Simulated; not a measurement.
**The complex V_O-Zr_Si in SiO2 (P3_121) at charge 0**

How does the lattice of SiO2 (P3_121) respond to V_O-Zr_Si at charge 0, and which states lie at the filling edge? The model is a cell of 72 host atoms with 1 site emptied and Zr put on another atom's site.

Main program and level: unnamed code; plane-wave PAW DFT, r2SCAN; relaxation and single points of a defect supercell.

## 1. The structure

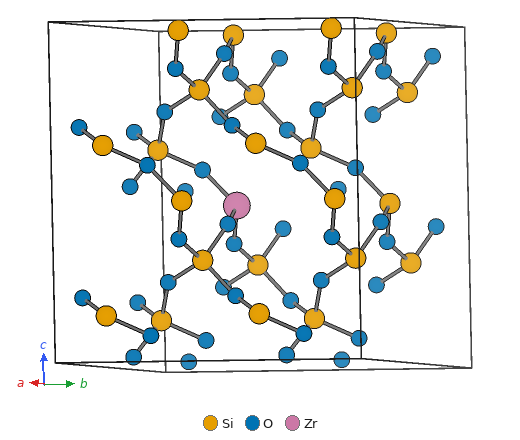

The starting structure, seen slightly off an axis (silicon orange, oxygen blue, zirconium pink). Bonds to atoms that aren't drawn are left out.

The cell holds 71 atoms: 23 Si, 47 O and 1 Zr. Cell: a = 9.842 Å, b = 9.842 Å, c = 10.833 Å, α = 90.0°, β = 90.0°, γ = 120.0°. It derives from SiO2 (space group P3_121). Nearest the centre at fractional (0.279, 0.347, 0.529): Zr10 at 0.81 Å, O9 at 2.02 Å, O15 at 2.02 Å, O4 at 2.04 Å, Si29 at 2.31 Å, O14 at 3.02 Å, Si2 at 3.20 Å, O34 at 3.29 Å.

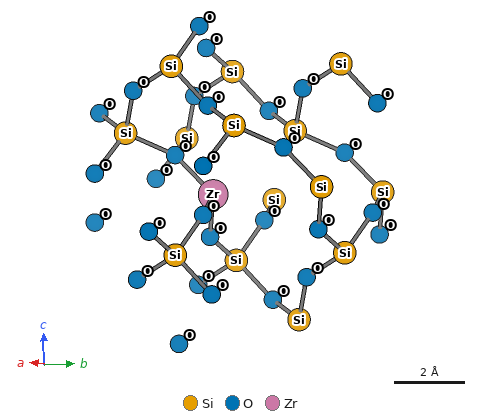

The atoms within 5 Å of the centre. Bonds to atoms that aren't drawn are left out.

Known beforehand: the electronic dielectric constant, (2.49, 2.49, 2.52), and the static one, (4.64, 4.64, 4.86), computed on the host (DFPT, PBEsol, on the r2SCAN cell), and a cell off the functional's own equilibrium shifts the ionic part.

The cell's shortest repeat is 9.8 Å.

## 2. Geometry, r2SCAN

Each atom starts 0.05 Å or so off its site in a random direction. Forces are taken at one point at (¼, ¼, ¼).

File q0.relax/input.yaml:

```yaml
crystal:
  lattice:
    - [9.84220413, 0.0, 0.0]
    - [-4.92110207, 8.52359881, 0.0]
    - [0.0, 0.0, 10.83306953]
  atoms:
    - { symbol: Si, position: [0.26551436, 0.26551436, 0.0] }
    - { symbol: Si, position: [0.0, 0.23448564, 0.33333333] }
    - { symbol: Si, position: [0.23448564, 0.0, 0.16666667] }
    - { symbol: O, position: [0.13451903, 0.2066065, 0.39229212] }
    - { symbol: O, position: [0.2933935, 0.42791253, 0.05895878] }
    - { symbol: O, position: [0.07208747, 0.36548097, 0.22562545] }
    - { symbol: O, position: [0.2066065, 0.13451903, 0.10770788] }
    - { symbol: O, position: [0.36548097, 0.07208747, 0.27437455] }
    - { symbol: O, position: [0.42791253, 0.2933935, 0.44104122] }
    - { symbol: Zr, position: [0.26551436, 0.26551436, 0.5] }
    - { symbol: Si, position: [0.0, 0.23448564, 0.83333333] }
    - { symbol: Si, position: [0.23448564, 0.0, 0.66666667] }
    - { symbol: O, position: [0.13451903, 0.2066065, 0.89229212] }
    - { symbol: O, position: [0.07208747, 0.36548097, 0.72562545] }
    - { symbol: O, position: [0.2066065, 0.13451903, 0.60770788] }
    - { symbol: O, position: [0.36548097, 0.07208747, 0.77437455] }
    - { symbol: O, position: [0.42791253, 0.2933935, 0.94104122] }
    - { symbol: Si, position: [0.26551436, 0.76551436, 0.0] }
    - { symbol: Si, position: [0.0, 0.73448564, 0.33333333] }
    - { symbol: Si, position: [0.23448564, 0.5, 0.16666667] }
    - { symbol: O, position: [0.13451903, 0.7066065, 0.39229212] }
    - { symbol: O, position: [0.2933935, 0.92791253, 0.05895878] }
    - { symbol: O, position: [0.07208747, 0.86548097, 0.22562545] }
    - { symbol: O, position: [0.2066065, 0.63451903, 0.10770788] }
    - { symbol: O, position: [0.36548097, 0.57208747, 0.27437455] }
    - { symbol: O, position: [0.42791253, 0.7933935, 0.44104122] }
    - { symbol: Si, position: [0.26551436, 0.76551436, 0.5] }
    - { symbol: Si, position: [0.0, 0.73448564, 0.83333333] }
    - { symbol: Si, position: [0.23448564, 0.5, 0.66666667] }
    - { symbol: O, position: [0.13451903, 0.7066065, 0.89229212] }
    - { symbol: O, position: [0.2933935, 0.92791253, 0.55895878] }
    - { symbol: O, position: [0.07208747, 0.86548097, 0.72562545] }
    - { symbol: O, position: [0.2066065, 0.63451903, 0.60770788] }
    - { symbol: O, position: [0.36548097, 0.57208747, 0.77437455] }
    - { symbol: O, position: [0.42791253, 0.7933935, 0.94104122] }
    - { symbol: Si, position: [0.76551436, 0.26551436, 0.0] }
    - { symbol: Si, position: [0.5, 0.23448564, 0.33333333] }
    - { symbol: Si, position: [0.73448564, 0.0, 0.16666667] }
    - { symbol: O, position: [0.63451903, 0.2066065, 0.39229212] }
    - { symbol: O, position: [0.7933935, 0.42791253, 0.05895878] }
    - { symbol: O, position: [0.57208747, 0.36548097, 0.22562545] }
    - { symbol: O, position: [0.7066065, 0.13451903, 0.10770788] }
    - { symbol: O, position: [0.86548097, 0.07208747, 0.27437455] }
    - { symbol: O, position: [0.92791253, 0.2933935, 0.44104122] }
    - { symbol: Si, position: [0.76551436, 0.26551436, 0.5] }
    - { symbol: Si, position: [0.5, 0.23448564, 0.83333333] }
    - { symbol: Si, position: [0.73448564, 0.0, 0.66666667] }
    - { symbol: O, position: [0.63451903, 0.2066065, 0.89229212] }
    - { symbol: O, position: [0.7933935, 0.42791253, 0.55895878] }
    - { symbol: O, position: [0.57208747, 0.36548097, 0.72562545] }
    - { symbol: O, position: [0.7066065, 0.13451903, 0.60770788] }
    - { symbol: O, position: [0.86548097, 0.07208747, 0.77437455] }
    - { symbol: O, position: [0.92791253, 0.2933935, 0.94104122] }
    - { symbol: Si, position: [0.76551436, 0.76551436, 0.0] }
    - { symbol: Si, position: [0.5, 0.73448564, 0.33333333] }
    - { symbol: Si, position: [0.73448564, 0.5, 0.16666667] }
    - { symbol: O, position: [0.63451903, 0.7066065, 0.39229212] }
    - { symbol: O, position: [0.7933935, 0.92791253, 0.05895878] }
    - { symbol: O, position: [0.57208747, 0.86548097, 0.22562545] }
    - { symbol: O, position: [0.7066065, 0.63451903, 0.10770788] }
    - { symbol: O, position: [0.86548097, 0.57208747, 0.27437455] }
    - { symbol: O, position: [0.92791253, 0.7933935, 0.44104122] }
    - { symbol: Si, position: [0.76551436, 0.76551436, 0.5] }
    - { symbol: Si, position: [0.5, 0.73448564, 0.83333333] }
    - { symbol: Si, position: [0.73448564, 0.5, 0.66666667] }
    - { symbol: O, position: [0.63451903, 0.7066065, 0.89229212] }
    - { symbol: O, position: [0.7933935, 0.92791253, 0.55895878] }
    - { symbol: O, position: [0.57208747, 0.86548097, 0.72562545] }
    - { symbol: O, position: [0.7066065, 0.63451903, 0.60770788] }
    - { symbol: O, position: [0.86548097, 0.57208747, 0.77437455] }
    - { symbol: O, position: [0.92791253, 0.7933935, 0.94104122] }
  host:
    repeats: [2, 2, 2]
    atoms:
      - { symbol: Si, position: [0.53102872, 0.53102872, 0.0] }
      - { symbol: Si, position: [0.0, 0.46897128, 0.66666667] }
      # ... 7 more atoms of the perfect host
basis:
  ecutwfc: 500
  xc_grid: 2
hamiltonian:
  xc: r2scan
  pseudopotentials: { kind: paw, paw: { folder: soft_1 } }
kpoints:
  mp_grid: { grid: [1, 1, 1], shift: [0.25, 0.25, 0.25] }
scf:
  occupations: { method: fixed }
  max_iter: 60
output:
  forces: true
  charged_corrections:
    epsilon: [2.49, 2.49, 2.52]
    static_epsilon: [4.64, 4.64, 4.86]
    defect_position: [0.279454, 0.346713, 0.529479]
relax:
  f_tol: 0.02
  max_steps: 80
  random_displacement: { amplitude: 0.05, seed: 8709 }
checkpoint:
  write: "../q0.relax.run"
  compress: false
  write_wavefunctions: true
  write_every: 100000
```

Started as:

```sh
$ dft run input.yaml --threads 8 --pin off --max-ram 15073MiB --backend cpu --events-out ev --progress --plain --runs-dir out
```

Numbers of over 12 decimals in the logs are rounded to 6 here.

Log:

```text
[... repeated set-up lines and file paths are left out, and long positions are rounded to six places ...]
Engine: dft, aarch64-unknown-linux-gnu
Pseudopotentials: kind: paw
Pseudopotential: Si, paw, valence charge 4, recommended cutoff 500 eV (meta_gga), soft_1/Si.paw
Pseudopotential: O, paw, valence charge 6, recommended cutoff 500 eV (meta_gga), soft_1/O.paw
Pseudopotential: Zr, paw, valence charge 12, recommended cutoff 500 eV (meta_gga), soft_1/Zr.paw
Functional definition: r2SCAN
  parameter k0 = 0.174
  parameter k1 = 0.065
  parameter a1 = 4.9479
  exchange = r2scan_x(k0 = k0, k1 = k1, a1 = a1)
  correlation = r2scan_c
Crystal: 71 atoms, lattice volume = 908.797 Å³
Basis set: ecut = 500 eV, 23025 PW (Γ), exchange–correlation on 144×144×160 points (8 copies of the dense FFT grid, shifted against one another)
Bands: 264, of which v1, the nominal top of the filled ones, is band 193 counted from 1 (192 counted from 0)
Symmetry: 1 space group operations
k-points: 1
Non-local potential: Si, projectors of the file, l = 0: 2, l = 1: 2, l = 2: 1
Non-local potential: O, projectors of the file, l = 0: 2, l = 1: 2, l = 2: 1
Non-local potential: Zr, projectors of the file, l = 0: 3, l = 1: 2, l = 2: 2, l = 3: 1
PAW form: soft (Blöchl's): semilocal exchange-correlation on the pseudo side does not see the compensation charge
PAW frozen core: Si, regenerated for the run's functional (the file was generated under x = pbe(κ = 0.804, μ = 0.219515), c = pbe(β = 0.066725))
PAW frozen core: O, regenerated for the run's functional (the file was generated under x = pbe(κ = 0.804, μ = 0.219515), c = pbe(β = 0.066725))
PAW frozen core: Zr, regenerated for the run's functional (the file was generated under x = pbe(κ = 0.804, μ = 0.219515), c = pbe(β = 0.066725))
PAW one-centre angular grid: Si, 302 points (default); XC on 160 Gauss nodes
PAW one-centre angular grid: O, 302 points (default); XC on 160 Gauss nodes
PAW one-centre angular grid: Zr, 590 points (default); XC on 160 Gauss nodes
Initial density: superposition of atomic densities (chi_scale 0.1, normalization cell, long waves kept (reshape's long-wave potential 0.54 eV rms))
Initial wavefunctions: pseudopotential atomic-orbital guess
Functional: x = r2scan, c = r2scan; τ floored in thin density (d = 2e-4 eV/Å³)
SCF iter   1: F=—  HF=-45732.943286 eV  |F-HF|=—  |Δ(HF+E_count)|=         —  Δρ=1.30e-1  dr2=1.55e2  dr2_τ=1.71e1  ethr=3.10e-3  ⟨swp⟩=5.0  Hψ=864  notcnv=0  defer=69
preconditioner: auto → Resta (q_TF=auto, 2.365 Å⁻¹)  ε∞=2.6  [insulator: Δε(μ)=2.399 eV  Ē_g=18.696 eV  n_scr=212 (ndim 8)  ℏωp=23.9 eV  f_vac=0.003  ε∞_Penn≈2.6]
SCF iter   2: F=—  HF=-45695.322322 eV  |F-HF|=—  |Δ(HF+E_count)|=    3.76e1  Δρ=4.42e-2  dr2=1.25e1  dr2_τ=2.80e0  ethr=3.10e-3  ⟨swp⟩=5.0  Hψ=619  notcnv=0  defer=69
SCF iter   3: F=—  HF=-45697.264009 eV  |F-HF|=—  |Δ(HF+E_count)|=    1.94e0  Δρ=2.07e-2  dr2=2.67e0  dr2_τ=1.68e-1  ethr=3.10e-3  ⟨swp⟩=3.0  Hψ=382  notcnv=0  defer=68
SCF iter   4: F=—  HF=-45697.502650 eV  |F-HF|=—  |Δ(HF+E_count)|=   2.39e-1  Δρ=3.78e-3  dr2=8.78e-2  dr2_τ=2.13e-2  ethr=6.91e-4  ⟨swp⟩=4.0  Hψ=475  notcnv=0  defer=69
SCF iter   5: F=—  HF=-45697.515355 eV  |F-HF|=—  |Δ(HF+E_count)|=   1.27e-2  Δρ=1.35e-3  dr2=1.26e-2  dr2_τ=1.75e-3  ethr=2.27e-5  ⟨swp⟩=3.0  Hψ=467  notcnv=0  defer=69
SCF iter   6: F=—  HF=-45697.518550 eV  |F-HF|=—  |Δ(HF+E_count)|=   3.20e-3  Δρ=4.87e-4  dr2=1.79e-3  dr2_τ=3.26e-4  ethr=3.25e-6  ⟨swp⟩=2.0  Hψ=394  notcnv=0  defer=69
SCF iter   7: F=—  HF=-45697.519724 eV  |F-HF|=—  |Δ(HF+E_count)|=   1.17e-3  Δρ=1.01e-4  dr2=8.52e-5  dr2_τ=1.26e-5  ethr=4.65e-7  ⟨swp⟩=2.0  Hψ=395  notcnv=0  defer=69
SCF iter   8: F=-45697.519819 eV  HF=-45697.519817 eV  |F-HF|=1.21e-6  |Δ(HF+E_count)|=   9.29e-5  Δρ=3.30e-5  dr2=7.43e-6  dr2_τ=9.47e-7  ethr=2.59e-9  ⟨swp⟩=5.0  Hψ=977  notcnv=0
SCF 1 converged in 8 iterations: F = -45697.519819 eV  dr2 = 7.43e-6
  greatest PAW one-centre occupation: 1.009 electrons in one spin orbital (limit 2), on the Zr atom at site 9 (counted from 0), in its partial waves of l = 0
relax step   1: F+E_penalty+E_count = -45697.51981853 eV  Δ(F+E_penalty+E_count) = +0.000e0 eV  max|allowed force component| = 1.956e1 eV/Å  Δτ_max = 0.0000 Å  (8 SCF iters, dr2 threshold 1.00e-5 eV, accepted)
[... the SCF cycles and remarks between the steps are left out from here to the last step ...]
relax step   2: F+E_penalty+E_count = -45704.95615993 eV  Δ(F+E_penalty+E_count) = -7.436e0 eV  max|allowed force component| = 5.346e0 eV/Å  Δτ_max = 0.1947 Å  (7 SCF iters, dr2 threshold 1.00e-4 eV, accepted)
relax step   3: F+E_penalty+E_count = -45706.91548125 eV  Δ(F+E_penalty+E_count) = -1.959e0 eV  max|allowed force component| = 1.342e0 eV/Å  Δτ_max = 0.2000 Å  (6 SCF iters, dr2 threshold 1.00e-4 eV, accepted)
relax step   4: F+E_penalty+E_count = -45707.22610297 eV  Δ(F+E_penalty+E_count) = -3.106e-1 eV  max|allowed force component| = 6.521e-1 eV/Å  Δτ_max = 0.1777 Å  (7 SCF iters, dr2 threshold 1.00e-4 eV, accepted)
relax step   5: F+E_penalty+E_count = -45707.25458728 eV  Δ(F+E_penalty+E_count) = -2.848e-2 eV  max|allowed force component| = 6.750e-1 eV/Å  Δτ_max = 0.1347 Å  (7 SCF iters, dr2 threshold 2.68e-5 eV, accepted)
relax step   6: F+E_penalty+E_count = -45707.30210390 eV  Δ(F+E_penalty+E_count) = -4.752e-2 eV  max|allowed force component| = 1.552e-1 eV/Å  Δτ_max = 0.0567 Å  (6 SCF iters, dr2 threshold 1.00e-4 eV, accepted)
relax step   7: F+E_penalty+E_count = -45707.29324256 eV  Δ(F+E_penalty+E_count) = +8.861e-3 eV  max|allowed force component| = 1.068e-1 eV/Å  Δτ_max = 0.0824 Å  (8 SCF iters, dr2 threshold 1.51e-6 eV, rejected (line search))
relax step   8: F+E_penalty+E_count = -45707.30244538 eV  Δ(F+E_penalty+E_count) = -3.415e-4 eV  max|allowed force component| = 2.383e-1 eV/Å  Δτ_max = 0.0412 Å  (9 SCF iters, accepted)
relax step   9: F+E_penalty+E_count = -45707.30737431 eV  Δ(F+E_penalty+E_count) = -4.929e-3 eV  max|allowed force component| = 2.176e-2 eV/Å  Δτ_max = 0.0214 Å  (6 SCF iters, dr2 threshold 3.55e-6 eV, accepted)
relax step  10: F+E_penalty+E_count = -45707.30740969 eV  Δ(F+E_penalty+E_count) = -3.538e-5 eV  max|allowed force component| = 3.660e-2 eV/Å  Δτ_max = 0.0039 Å  (6 SCF iters, accepted)
SCF iter   1: F=—  HF=-45707.306592 eV  |F-HF|=—  |Δ(HF+E_count)|=         —  Δρ=1.66e-4  dr2=1.65e-4  dr2_τ=1.75e-3  ethr=4.51e-7  ⟨swp⟩=5.0  Hψ=526  notcnv=0  defer=69
SCF iter   2: F=—  HF=-45707.306815 eV  |F-HF|=—  |Δ(HF+E_count)|=   2.23e-4  Δρ=9.31e-5  dr2=4.90e-5  dr2_τ=3.52e-6  ethr=4.28e-8  ⟨swp⟩=2.0  Hψ=465  notcnv=0  defer=69
SCF iter   3: F=—  HF=-45707.307558 eV  |F-HF|=—  |Δ(HF+E_count)|=   7.43e-4  Δρ=4.16e-5  dr2=1.10e-5  dr2_τ=2.10e-6  ethr=1.27e-8  ⟨swp⟩=2.0  Hψ=391  notcnv=0  defer=65
SCF iter   4: F=—  HF=-45707.307557 eV  |F-HF|=—  |Δ(HF+E_count)|=   1.39e-6  Δρ=1.05e-5  dr2=5.52e-7  dr2_τ=8.46e-8  ethr=2.86e-9  ⟨swp⟩=2.0  Hψ=345  notcnv=0  defer=65
SCF iter   5: F=—  HF=-45707.307557 eV  |F-HF|=—  |Δ(HF+E_count)|=   2.31e-7  Δρ=3.71e-6  dr2=1.02e-7  dr2_τ=1.37e-8  ethr=2.59e-11  ⟨swp⟩=5.0  Hψ=975  notcnv=0
SCF iter   6: F=-45707.307557 eV  HF=-45707.307557 eV  |F-HF|=7.85e-9  |Δ(HF+E_count)|=   1.77e-8  Δρ=1.50e-6  dr2=1.59e-8  dr2_τ=2.44e-9  ethr=2.59e-11  ⟨swp⟩=4.0  Hψ=800  notcnv=0
SCF 11 converged in 6 iterations: F = -45707.307557 eV  dr2 = 1.59e-8
relax step  11: F+E_penalty+E_count = -45707.30755699 eV  Δ(F+E_penalty+E_count) = -1.473e-4 eV  max|allowed force component| = 6.004e-3 eV/Å  Δτ_max = 0.0027 Å  (6 SCF iters, accepted)
NSCF: frozen V_eff on 1 k-points
the band table was solved once a step of the walk had ended and its energy, with any forces and stress, was formed, with the checks that follow a solve (1426 applications of the Hamiltonian). They found nothing against the state; [...]
iter 1 solved again at ethr=4.14e-12 eV; its pass at ethr=3.10e-3 eV (dr2=1.60e-8 eV) is discarded
SCF iter   1: F=—  HF=-45707.307557 eV  |F-HF|=—  |Δ(HF+E_count)|=         —  Δρ=1.50e-6  dr2=1.59e-8  dr2_τ=2.44e-9  ethr=4.14e-12  ⟨swp⟩=2.0  Hψ=923  notcnv=0
SCF iter   2: F=-45707.307557 eV  HF=-45707.307557 eV  |F-HF|=4.37e-10  |Δ(HF+E_count)|=   2.31e-9  Δρ=4.29e-7  dr2=2.23e-9  dr2_τ=2.70e-10  ethr=4.12e-12  ⟨swp⟩=3.0  Hψ=636  notcnv=0
SCF 12 converged in 2 iterations: F = -45707.307557 eV  dr2 = 2.23e-9
NSCF: frozen V_eff on 1 k-points
the band table was solved once a step of the walk had ended and its energy, with any forces and stress, was formed, with the checks that follow a solve (930 applications of the Hamiltonian). They found nothing against the state; [...]
SCF converged after 2 iterations
Free energy (F): -45707.307557 eV
Harris-Foulkes:  -45707.307557 eV  (|F-HF|=4.37e-10)
Internal energy: -45707.307557 eV  (E = F + TS)
E sigma→0 (E₀):  -45707.307557 eV
Fermi energy:    4.134625 eV
--- Per-component energies (eV) ---
  E_band       = -2036.877474
  E_kinetic    = 9493.604741
  E_local      = -23799.500025  (includes V_loc(G=0)·N_el)
  E_nonlocal   = 2992.519532
  E_hartree    = 8734.747599
  E_xc         = -4745.793486
  E_vxc        = -6269.808319  (∫ρ·V_xc dr)
  E_paw        = -22699.067222  (= ΣΔE_a)
  E_vpaw       = -2314.940073  (= ΣTr[D̂ρ^β])
  E_aug_tail   = 0.013196  (compensation charges beyond the density's cutoff)
  E_vtau       = 391.738272  (kinetic-family band-sum trace: ∫τ·v_τ [+ j·A + Jᵃ·Aᵃ] dr)
  E_ewald      = -15680.407958
  E_core_change = -3.423936  (= ΣΔE_core)
  E_smearing   = -0.000000  (= −TS)
  E_closure    = -0.000000  (closes the sum)
  Σ components = -45707.307557   (vs F -45707.307557, Δ=0.00e0)
--- Forces (eV/Å), atoms counted from 1 ---
  atom   1  Si     0.00239193    -0.00437047     0.00280517
  atom   2  Si    -0.00317433    -0.00159686    -0.00261707
  [... 1 atom left out ...]
  atom   4  O      0.00471551    -0.00206974    -0.00056152
  [... 4 atoms left out ...]
  atom   9  O     -0.00148759    -0.00234630    -0.00097594
  atom  10  Zr     0.00524923     0.00340349    -0.00198677
  [... 3 atoms left out ...]
  atom  14  O     -0.00231168    -0.00526047     0.00429094
  atom  15  O      0.00084215    -0.00161628     0.00048305
  [... 13 atoms left out ...]
  atom  29  Si     0.00394163    -0.00195262    -0.00450307
  [... 3 atoms left out ...]
  atom  33  O     -0.00385065    -0.00300943     0.00592644
  atom  34  O      0.00295861     0.00366492     0.00296765
  [... 9 atoms left out ...]
  atom  44  O      0.00348336    -0.00031965     0.00251252
  [... 27 atoms left out ...]
  max |Σ_I F_I| component: 1.99e-3 eV/Å
--- Band table (eV) ---
  k-point 0: bands = ["-45.8802", "-23.7056", "-23.6720", "-23.2537", [... 256 left out ...] "14.8295", "14.8544", "14.9234", "14.9727"]
--- Relaxed structure (11 steps of the walk, 10 accepted, 0 SCFs on fresh bases) ---
  F+E_penalty+E_count = -45707.30755699 eV   max|allowed force component| = 6.004e-3 eV/Å
  atoms:
    - { symbol: Si, position: [0.268946, 0.270143, 0.000342] }
    - { symbol: Si, position: [-0.007846, 0.234340, 0.324568] }
    [... 1 atom left out ...]
    - { symbol: O, position: [0.132098, 0.209831, 0.374270] }
    [... 4 atoms left out ...]
    - { symbol: O, position: [0.472116, 0.323323, 0.438094] }
    - { symbol: Zr, position: [0.279603, 0.295386, 0.508845] }
    [... 3 atoms left out ...]
    - { symbol: O, position: [0.069410, 0.370040, 0.726864] }
    - { symbol: O, position: [0.203605, 0.129590, 0.628343] }
    [... 13 atoms left out ...]
    - { symbol: Si, position: [0.237265, 0.498562, 0.661476] }
    [... 3 atoms left out ...]
    - { symbol: O, position: [0.207230, 0.638407, 0.609358] }
    - { symbol: O, position: [0.360604, 0.574224, 0.777769] }
    [... 9 atoms left out ...]
    - { symbol: O, position: [0.934563, 0.296390, 0.441129] }
    [... 27 atoms left out ...]
```

Elapsed: 1.8 min, on 8 threads of Arm Neoverse V2, shared host; peak memory 2.2 GiB.

(Part 1 of 2 ends here.)

[Logs are printed without paths, hosts, clocks, repeated set-up lines and the standing remarks that a program may print on its own settings, such as how far it seeks lower states.]

[Hosts, paths, dates, database ids (printed as entryN), source tags and the programs' standing remarks are cut or masked in the printed files.]

[A defect's name tells the site on which it was built; relaxed atoms can leave that site.]

[For some hosts the program warned that the k-mesh of the response run may be too coarse for force constants and the static dielectric constant; such warnings are not shown here.]
